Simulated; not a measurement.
# Charge state 0 of V_O in Li2O (Fm-3m), part 2 of 2

Aim: the structure, spin and electronic states of V_O in Li2O (Fm-3m) with charge 0. The model is a cell of 81 host atoms with 1 O taken out.

Plane-wave PAW DFT, PBEsol; relaxation and single points of a defect supercell.

So far: The structure; Relaxing the atoms, PBEsol.

## (3) Levels and charges at this geometry

Level of this step: plane-wave PAW DFT, PBEsol; single point of a neutral defect supercell on the structure relaxed with PBEsol; PAW set soft_1.

Defect states can disperse in a cell of this size, so the energy is taken again at a 2×2×2 shifted mesh, on the relaxed structure. This run also reports how far each state near the gap is spread.

The sampling is now a 2×2×2 shifted mesh.

The input, q0.point/input.yaml:

```yaml
crystal:
  checkpoint: "../q0.relax.run"
  host: checkpoint
basis:
  ecutwfc: 420
  xc_grid: 2
hamiltonian:
  xc: pbesol
  pseudopotentials: { kind: paw, paw: { folder: soft_1 }, xc_functional: pbe }
kpoints:
  mp_grid: { grid: [2, 2, 2], shift: [0.5, 0.5, 0.5] }
scf:
  occupations: { method: fermi_dirac, width: 0.01 }
  max_iter: 100
output:
  forces: true
  eigenvalues: true
  charged_corrections:
    epsilon: 2.94
    static_epsilon: 7.44
    defect_position: [0.666667, 0.333333, 0.666667]
  eigenstates: { localisation: true }
  populations: true
  band_densities: [{ bands: [v1, v1] }, { bands: [c1, c1] }]
  write_density: true
  write_potential: true
  volumetric_format: npy
checkpoint:
  read: "../q0.relax.run"
  write: "../q0.point.run"
  compress: false
  write_wavefunctions: false
  write_every: 100000
```

Command:

```console
$ dft run input.yaml --threads 4 --pin off --max-ram 7536MiB --backend cpu --events-out ev --progress --plain --runs-dir out
```

Numbers of over 12 decimals in the logs are rounded to 6 here.

The log of the run:

```text
[...]
crystal.checkpoint: the structure is that of <dir>, a `relax` run, at its step 4: its result, under pbesol at a charge of 0 e; 80 atoms read, 0 with a starting moment; crystal.structure_sha256 for this input is
[...]
Crystal: 80 atoms, lattice volume = 647.690 Å³
Basis set: ecut = 420 eV, 12627 PW (Γ), exchange–correlation on 144×144×144 points (8 copies of the dense FFT grid, shifted against one another)
Bands: 239, of which v1, the nominal top of the filled ones, is band 159 counted from 1 (158 counted from 0)
Symmetry: 1 space group operations
[...]
k-points: 4 of 8 (time reversal used)
[...]
iter 1 solved again at ethr=1.32e-6 eV; its pass at ethr=3.10e-3 eV (dr2=4.20e-3 eV) is discarded
[...]
SCF iter   6: F=-25621.910031 eV  HF=-25621.910031 eV  |F-HF|=4.31e-9  |Δ(HF+E_count)|=   1.74e-8  Δρ=1.05e-6  dr2=8.93e-9  ethr=3.14e-11  ⟨swp⟩=24.0  Hψ=7841  notcnv=0
SCF 1 converged in 6 iterations: F = -25621.910031 eV  dr2 = 8.93e-9
[...]
SCF converged after 6 iterations
Free energy (F): -25621.910031 eV
[...]
Internal energy: -25621.910031 eV  (E = F + TS)
E sigma→0 (E₀):  -25621.910031 eV
Fermi energy:    6.807761 eV
[...]
--- Forces (eV/Å), atoms counted from 1 ---
  atom   1  Li     0.01203108    -0.00500359     0.00913389
  atom   2  Li    -0.00932539    -0.01970395    -0.00802292
  [... 12 atoms left out ...]
  atom  15  O     -0.00176746    -0.00014254     0.00193722
  [... 15 atoms left out ...]
  atom  31  Li     0.01391377     0.01920313     0.00879837
  [... 2 atoms left out ...]
  atom  34  Li    -0.02173368    -0.01524348     0.01396321
  [... 5 atoms left out ...]
  atom  40  Li    -0.02255645     0.02535181    -0.02724771
  [... 3 atoms left out ...]
  atom  44  Li    -0.01820707     0.01697882     0.02587320
  [... 13 atoms left out ...]
  atom  58  Li     0.01863298    -0.01581222    -0.02413773
  [... 3 atoms left out ...]
  atom  62  Li     0.02219231    -0.02429471     0.02549720
  [... 5 atoms left out ...]
  atom  68  Li     0.02242491     0.01618505    -0.01621852
  atom  69  O      0.00176782     0.00121941     0.00064586
  [... 1 atom left out ...]
  atom  71  Li    -0.01275400    -0.01716519    -0.01177551
  [... 9 atoms left out ...]
  max |Σ_I F_I| component: 1.27e-6 eV/Å
--- Band table (eV) ---
[...]
[... further k-points left out ...]
--- Löwdin populations: 80 sites ---
  site symbol       q [e]
     0     Li      2.2834
     1     Li      2.2843
  [... 12 atoms left out ...]
    14      O      7.2828
  [... 15 atoms left out ...]
    30     Li      2.3907
  [... 2 atoms left out ...]
    33     Li      2.3892
  [... 5 atoms left out ...]
    39     Li      2.3883
  [... 3 atoms left out ...]
    43     Li      2.3889
  [... 13 atoms left out ...]
    57     Li      2.3890
  [... 3 atoms left out ...]
    61     Li      2.3883
  [... 5 atoms left out ...]
    67     Li      2.3891
    68      O      7.2832
  [... 1 atom left out ...]
    70     Li      2.3906
  [... 9 atoms left out ...]
  spilling = 0.014304 (of n_electrons = 318.000000)
--- Band densities, each state counted as filled ---
  window                                       electrons  max residual (eV)  cut levels
  bands: [v1, v1]                               2.000000             2.9e-9           0
  bands: [c1, c1]                               2.000000             1.2e-4           0
```

It took 64 s on 4 threads of Arm Neoverse V1, shared host; peak memory 3 GiB; 4 min of CPU time.

In the SCF lines HF is the Harris–Foulkes energy and dr2 the Hartree energy of the density residual, in eV; the loop may stop once dr2 is under the threshold and the program's other checks hold. Hψ counts applications of the Hamiltonian.

Under PBEsol at a 2×2×2 shifted mesh the largest force component on this structure is 0.03 eV/Å.

States next to the filling edge at the first k-point, on the run's own zero (eigenstates.tsv). The participation number counts the atoms that a state is spread over, of 80; bands count from 0.

```tsv
spin	band	energy (eV)	occupation	participation	largest share on	share
both	153	2.525	2.00	31.9	O33	0.05
both	154	2.528	2.00	31.9	O21	0.05
both	155	2.530	2.00	30.1	O21	0.06
both	156	2.719	2.00	30.9	O3	0.04
both	157	2.722	2.00	30.9	O30	0.04
both	158	5.534	2.00	12.2	Li34	0.10
both	159	8.270	0.00	61.7	Li31	0.04
both	160	8.402	0.00	74.2	Li40	0.02
both	161	8.402	0.00	74.4	Li58	0.02
both	162	8.404	0.00	74.2	Li31	0.02
both	163	8.674	0.00	46.7	Li40	0.06
```

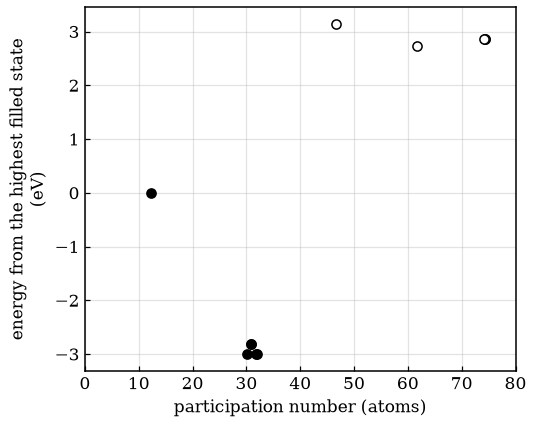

States next to the filling edge at the first k-point: energy against spread. Filled marks are occupied, open marks empty.

Under PBEsol at the first k-point of a 2×2×2 shifted mesh, the highest filled state is spread over 12 of 80 atoms, and the lowest empty one, 2.74 eV above it, is spread over 62 of 80 atoms.

Löwdin populations of the atoms near the centre, and their excess over far atoms of the same element, which can also hold differences between inequivalent host sites (the log counts sites from 0):

```tsv
atom	distance from the centre (Å)	electrons	excess
Li31	2.06	2.391	0.107
Li68	2.06	2.389	0.105
Li58	2.06	2.389	0.105
Li71	2.07	2.391	0.107
Li40	2.07	2.388	0.104
Li44	2.07	2.389	0.105
Li62	2.07	2.388	0.104
Li34	2.07	2.389	0.105
```

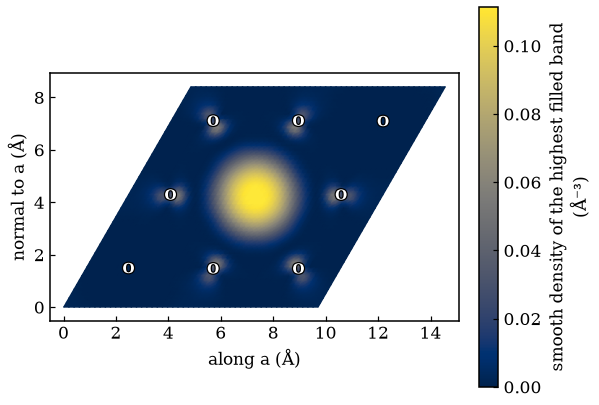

Smooth density of the highest filled band in the ac plane at fractional y = 0.333, through the centre, with atoms of O within 0.45 Å of it.

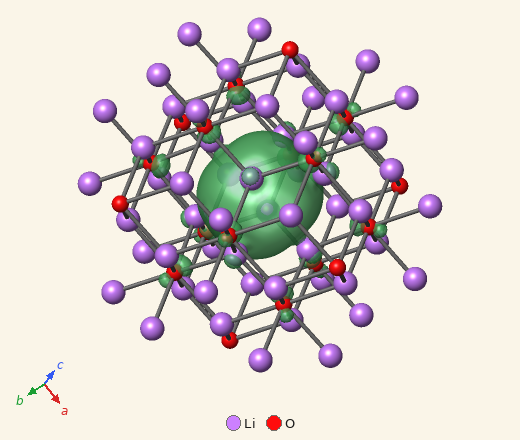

Surface of smooth density of the highest filled band = 0.022 Å⁻³, which holds about 70 % of the integral of its size. Atoms within 5.5 Å of the centre are drawn.

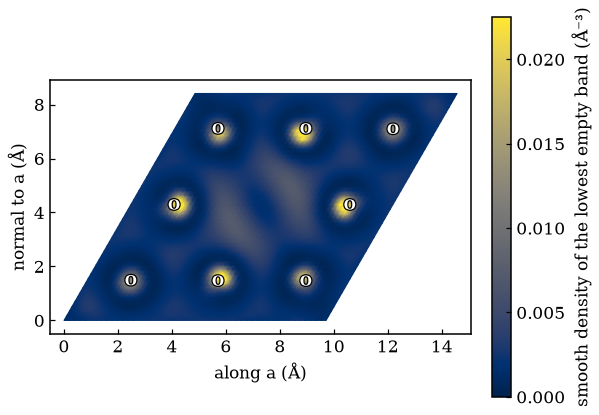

Smooth density of the lowest empty band in the ac plane at fractional y = 0.333, through the centre, with atoms of O within 0.45 Å of it.

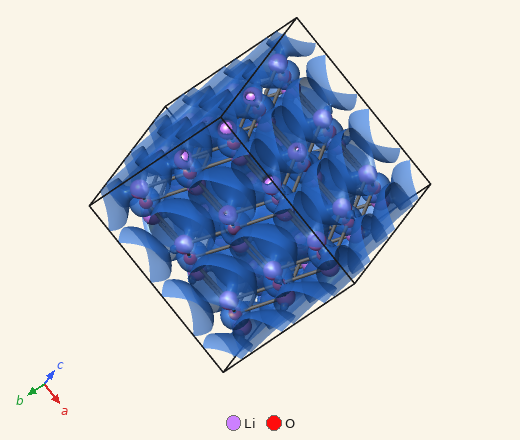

Surface of smooth density of the lowest empty band = 0.0029 Å⁻³, which holds about 70 % of the integral of its size.

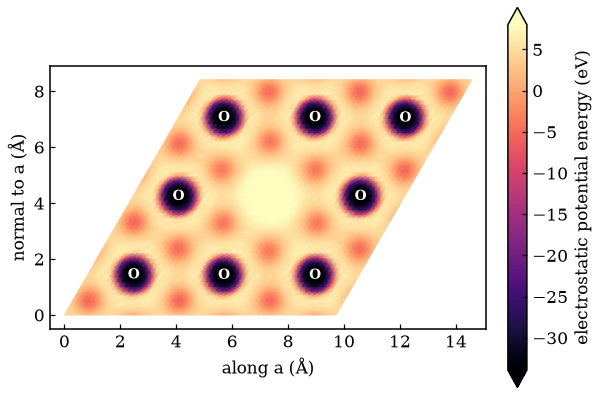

Electrostatic potential energy in the ac plane at fractional y = 0.333, through the centre, with atoms of O within 0.45 Å of it. With pseudopotentials it is smooth inside the atoms' cores, unlike the true potential.

From the caveats of place-levels on the PBEsol run of this state at a 2×2×2 shifted mesh, each cut to its opening words:

- charge 0: its alignment with the host at atomic sites is doubtful: the mean over the far sites moves by +0.0775 eV from their farther parts to their nearer, more than [...]

## (4) Summary of results

| Quantity | Value |
| --- | --- |
| charge | 0 |
| total moment | none, the run has no spin polarisation |
| energy gained in the first finished relaxation of this state as set up | 0.81 eV, from the randomly displaced start |
| largest displacement from the ideal sites | 0.09 Å |
| atoms nearest to the centre | Li 2.06, Li 2.06, Li 2.06, Li 2.07, Li 2.07, Li 2.07, Li 2.07, Li 2.07 Å |
| highest filled state at the first k-point | spread over 12 of 80 atoms |
| lowest empty state at the first k-point | 2.74 eV above it, spread over 62 of 80 atoms |

In words: At charge 0 the cell relaxes by 0.81 eV from its start (a figure that depends in part on that start) in its first finished relaxation; after the last one (PBEsol) atoms stand up to 0.09 Å from the ideal sites; at the first k-point the highest filled state is spread over 12 of 80 atoms and the lowest empty one lies 2.74 eV above it. place-levels (PBEsol) holds charge 0 at 0 μB, and puts (+1/0) at 2.55 eV and (0/−1) at 5.02 eV (with band filling) above the valence top, with a gap of 4.88 eV. The energy fell by 0.806 eV from the randomly displaced start; against the sites as typed, Li40 ends farthest off, by 0.09 Å, once the mean shift is taken out. What this leaves open: PBEsol makes the gap too small and tends to spread out bound carriers.

[Logs are printed without paths, hosts, clocks, repeated set-up lines and the standing remarks that a program may print on its own settings, such as how far it seeks lower states.]

[Hosts, paths, dates, database ids (printed as entryN), source tags and the programs' standing remarks are cut or masked in the printed files.]

[A defect's name tells the site on which it was built; relaxed atoms can leave that site.]

[For some hosts the program warned that the k-mesh of the response run may be too coarse for force constants and the static dielectric constant; such warnings are not shown here.]
